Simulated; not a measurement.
Single-point calculation of HfS

HfS (P-6m2, 2 atoms in the cell), computed with DFT PBEsol, scalar-relativistic, plane waves, PAW, PAW set soft_1, no spin polarisation.

The structure derives from a Materials Project entry. Figures and captions count atoms from 1; the log counts them from 0 in places.

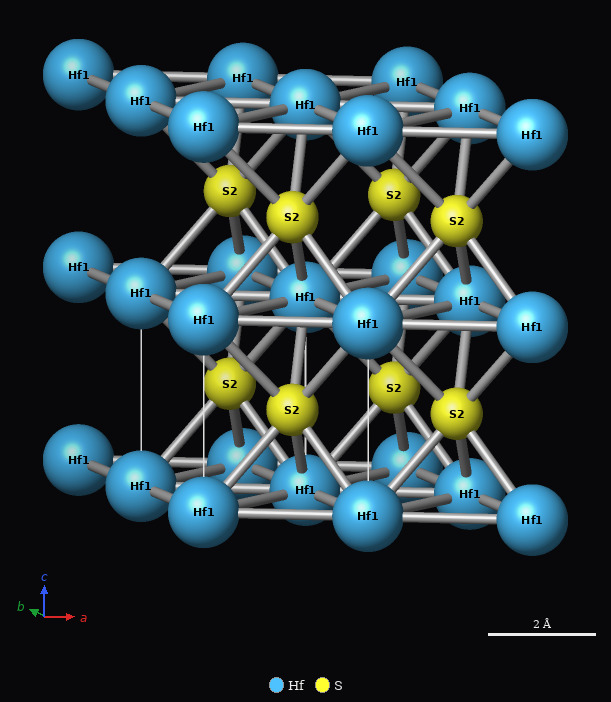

Fig. 1: The structure as given in the input (ball-and-stick view of the cell of the calculation, repeated 2 × 2 × 2, seen slightly off an axis; atoms are numbered from 1 in the order of the input).

## Input
```yaml
crystal:
  lattice:
    - [3.1224, 0.0, 0.0]
    - [-1.5612, 2.7040777208, 0.0]
    - [0.0, 0.0, 3.6818]
  atoms:
    - { symbol: Hf, position: [0.0, 0.0, 0.0] }
    - { symbol: S, position: [0.6666666667, 0.3333333333, 0.5] }
basis:
  ecutwfc: 420
kpoints:
  mp_grid: { grid: [15, 15, 14] }
hamiltonian:
  xc: pbesol
  pseudopotentials: { kind: paw, paw: { folder: soft_1 } }
scf:
  occupations: { method: gaussian, width: 0.15 }
output:
  forces: true
  stress: true
  eigenvalues: true
  write_density: true
  write_potential: true
  elf: true
  volumetric_format: npy
```

Launch command:
```bash
dft run input.yaml --threads 1 --pin off --max-ram 2048MiB --backend cpu --events-out ev --progress --plain --runs-dir out
```

## Log
```
Warning: [file] the record states the generating functional pbe (its physics header spells it `PBE`), which answers neither for hamiltonian.xc's functional nor for the pbesol family's — results may be inconsistent (PPs are generated against a specific XC)
Warning: [file] the record states the generating functional pbe (its physics header spells it `PBE`), which answers neither for hamiltonian.xc's functional nor for the pbesol family's — results may be inconsistent (PPs are generated against a specific XC)
Engine: dft, aarch64-unknown-linux-gnu
Pseudopotentials: kind: paw
Pseudopotential: Hf, paw, valence charge 26, recommended cutoff 420 eV (normal), [file]
Pseudopotential: S, paw, valence charge 6, recommended cutoff 420 eV (normal), [file]
Functional definition: PBEsol
  exchange = pbesol_x
  correlation = pbesol_c
Crystal: 2 atoms, lattice volume = 31.086 Å³
Basis set: ecut = 420 eV, 565 PW (Γ), exchange–correlation on 48×48×50 points (8 copies of the dense FFT grid, shifted against one another)
Bands: 20, of which v1, the nominal top of the filled ones, is band 16 counted from 1 (15 counted from 0)
Symmetry: 12 space group operations
Space group: P-6m2 (ITA 187), of the structure as read, at distance tolerance 3.1e-5 Å
k-points: 216 of 3150 (time reversal used)
Non-local potential: Hf, projectors of the file, l = 0: 3, l = 1: 2, l = 2: 2, l = 3: 3
Non-local potential: S, projectors of the file, l = 0: 2, l = 1: 2, l = 2: 1
PAW form: soft (Blöchl's): semilocal exchange-correlation on the pseudo side does not see the compensation charge
PAW frozen core: Hf, regenerated for the run's functional, and the local potential with it (the file was generated under x = pbe(κ = 0.804, μ = 0.2195149727645171), c = pbe(β = 0.06672455060314922))
PAW frozen core: S, regenerated for the run's functional, and the local potential with it (the file was generated under x = pbe(κ = 0.804, μ = 0.2195149727645171), c = pbe(β = 0.06672455060314922))
PAW one-centre angular grid: Hf, 590 points (default); XC on 64 Gauss nodes
PAW one-centre angular grid: S, 110 points (default); XC on 64 Gauss nodes
Initial density: superposition of atomic densities (chi_scale 0.1, normalization cell, long waves kept (reshape's long-wave potential 0.00 eV rms))
Initial wavefunctions: pseudopotential atomic-orbital guess
Functional: x = pbesol(κ = 0.804, μ = 0.12345679012345678), c = pbesol(β = 0.046)
SCF iter   1: F=—  HF=-16487.330067 eV  |F-HF|=—  |Δ(HF+E_count)|=         —  Δρ=6.03e-2  dr2=2.30e0  ethr=3.10e-3  ⟨swp⟩=5.5  Hψ=19841  notcnv=0
preconditioner: auto → none  [metal: Δε(μ)=0.044 eV  Ē_g=17.767 eV  σ=0.150 eV  W_gap=0.16  n_scr=8 (ndim 8)  ℏωp=36.5 eV  f_vac=0.000  D(μ)=0.08/eV (n_scr^D=0)  sad-step TF]
SCF iter   2: F=—  HF=-16487.067350 eV  |F-HF|=—  |Δ(HF+E_count)|=   2.63e-1  Δρ=4.30e-2  dr2=1.34e0  ethr=3.10e-3  ⟨swp⟩=1.8  Hψ=6442  notcnv=0
SCF iter   3: F=—  HF=-16486.708816 eV  |F-HF|=—  |Δ(HF+E_count)|=   3.59e-1  Δρ=1.18e-2  dr2=1.03e-1  ethr=3.10e-3  ⟨swp⟩=2.3  Hψ=6749  notcnv=0
SCF iter   4: F=—  HF=-16486.672266 eV  |F-HF|=—  |Δ(HF+E_count)|=   3.65e-2  Δρ=6.75e-3  dr2=6.54e-3  ethr=3.20e-4  ⟨swp⟩=2.1  Hψ=10031  notcnv=0
SCF iter   5: F=—  HF=-16486.669400 eV  |F-HF|=—  |Δ(HF+E_count)|=   2.87e-3  Δρ=5.65e-4  dr2=6.54e-5  ethr=2.04e-5  ⟨swp⟩=2.0  Hψ=7404  notcnv=0
SCF iter   6: F=—  HF=-16486.669391 eV  |F-HF|=—  |Δ(HF+E_count)|=   9.09e-6  Δρ=7.83e-5  dr2=4.33e-7  ethr=2.04e-7  ⟨swp⟩=2.1  Hψ=7824  notcnv=0
SCF iter   7: F=-16486.669390 eV  HF=-16486.669390 eV  |F-HF|=1.80e-8  |Δ(HF+E_count)|=   8.15e-7  Δρ=1.26e-5  dr2=3.18e-8  ethr=3.13e-10  ⟨swp⟩=12.6  Hψ=44365  notcnv=0
SCF 1 converged in 7 iterations: F = -16486.669390 eV  dr2 = 3.18e-8
  greatest PAW one-centre occupation: 0.998 electrons in one spin orbital (limit 2), on the Hf atom at site 0 (counted from 0), in its partial waves of l = 0
SCF converged after 7 iterations
Free energy (F): -16486.669390 eV
Harris-Foulkes:  -16486.669390 eV  (|F-HF|=1.80e-8)
Internal energy: -16486.668514 eV  (E = F + TS)
E sigma→0 (E₀):  -16486.668952 eV
Entropy (-TS):   -0.000876 eV (-0.438 meV/atom)
Fermi energy:    18.877019 eV
--- Per-component energies (eV) ---
  E_band       = 61.856487
  E_kinetic    = 523.362697
  E_local      = -6739.231717  (includes V_loc(G=0)·N_el)
  E_nonlocal   = 100.311812
  E_hartree    = 3296.024669
  E_xc         = -356.607006
  E_vxc        = -342.633269  (∫ρ·V_xc dr)
  E_paw        = -8168.820896  (= ΣΔE_a)
  E_vpaw       = -72.004830  (= ΣTr[D̂ρ^β])
  E_aug_tail   = 0.000090  (compensation charges beyond the density's cutoff)
  E_ewald      = -5143.021169
  E_core_change = 1.313006  (= ΣΔE_core)
  E_smearing   = -0.000876  (= −TS)
  E_closure    = 0.000000  (closes the sum)
  Σ components = -16486.669390   (vs F -16486.669390, Δ=0.00e0)
--- Forces (eV/Å), atoms counted from 1 ---
  atom   1  Hf    -0.00000000     0.00000000     0.00000000
  atom   2  S     -0.00000000     0.00000000     0.00000000
  max |Σ_I F_I| component: 9.71e-17 eV/Å
--- Stress (GPa, compression-positive) ---
       20.544560       0.000000       0.000000
        0.000000      20.544560       0.000000
        0.000000       0.000000      -7.806683
  P = ⅓ Tr σ = 11.0941 GPa (110.941 kbar)
--- Band table (eV; the first three rows and the last of 216) ---
  k-point 0: bands = ["-43.2529", "-12.1538", "-11.5641", "-11.5641", "2.4130", "6.7959", "6.8239", "6.8239", "6.8314", "6.8314", "6.8343", "6.9348", "14.4874", "15.0174", "16.3203", "16.3203", "22.0465", "22.0465", "22.1123", "22.1123"]
  k-point 1: bands = ["-43.2528", "-12.1640", "-11.5636", "-11.5636", "2.4739", "6.7952", "6.8231", "6.8231", "6.8323", "6.8323", "6.8341", "6.9348", "13.8002", "15.6683", "16.3445", "16.3445", "21.4021", "21.4021", "22.5802", "22.6930"]
  k-point 2: bands = ["-43.2523", "-12.1922", "-11.5622", "-11.5622", "2.6500", "6.7936", "6.8213", "6.8213", "6.8334", "6.8346", "6.8346", "6.9348", "12.8936", "16.4133", "16.4133", "16.4836", "20.7668", "20.7668", "22.9113", "23.0750"]
  k-point 215: bands = ["-43.1914", "-12.1296", "-12.1146", "-12.0637", "4.8064", "6.8173", "6.8194", "6.8290", "6.8376", "6.8499", "6.9083", "6.9369", "11.5992", "12.9731", "13.7198", "18.5199", "21.2802", "23.2722", "23.8692", "24.6247"]
```

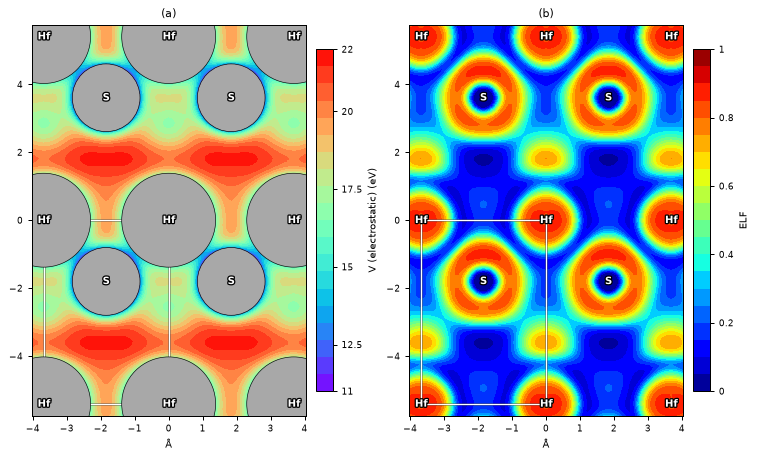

Fig. 2: (a) electrostatic potential energy of an electron; (b) electron localisation function on the (110) plane of the conventional cell. Grey discs, where drawn, cover atomic cores. The section cuts through Hf and S sites. Hf–S (2.58 Å): the ELF is about 0.25 at the midpoint; no shared pair; the contact is polar. The strong features right at Hf lie inside the PAW spheres (semicore, d or f shells) and say nothing about bonding. Outside the cores the potential energy rises away from the atoms and is highest about 1.8 Å from the nearest atoms; outside the discs it spans about 10 eV, and its zero is arbitrary. The fields are those of the smooth PAW valence density.

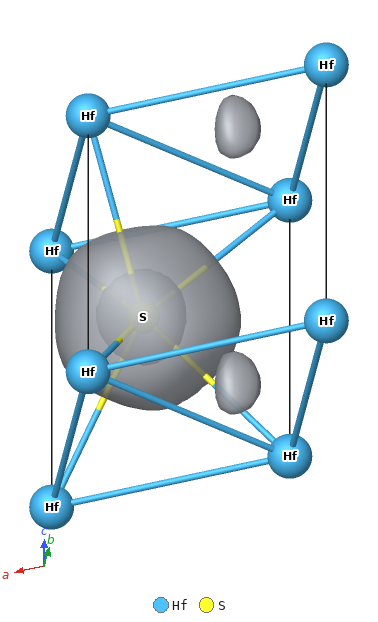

Fig. 3: Isosurface of the ELF at 0.65 (grey), seen at an oblique angle. Core shells and regions of very low density are left out. Sticks mark near contacts. The outline is the cell set on symmetry axes. Along the contacts the grid gives the following. Hf–S (2.58 Å): the ELF is about 0.25 at the midpoint; a polar contact without a shared pair, in a metal. Hf–Hf (3.12 Å): the ELF is about 0.30 at the midpoint (no shared electron pair).

## Key numbers

- outcome: converged
- space group (tolerance 0.01 Å): P-6m2 (187)
- electrons treated: 32
- free energy: −16486.6694 eV
- Fermi energy: 18.877 eV
- gap on the k-point mesh: none (metallic)
- pressure: 11.09 GPa
- largest force (length of the vector): under 0.001 eV/Å
- hardware: 1 thread of Arm Neoverse V2, 24 GiB of memory available, shared host
- wall time: 15 s
- peak memory: 0.4 GiB

## Remarks

Warnings of the run: the PAW datasets were made with another functional. Spin–orbit coupling is left out, which matters for Hf.
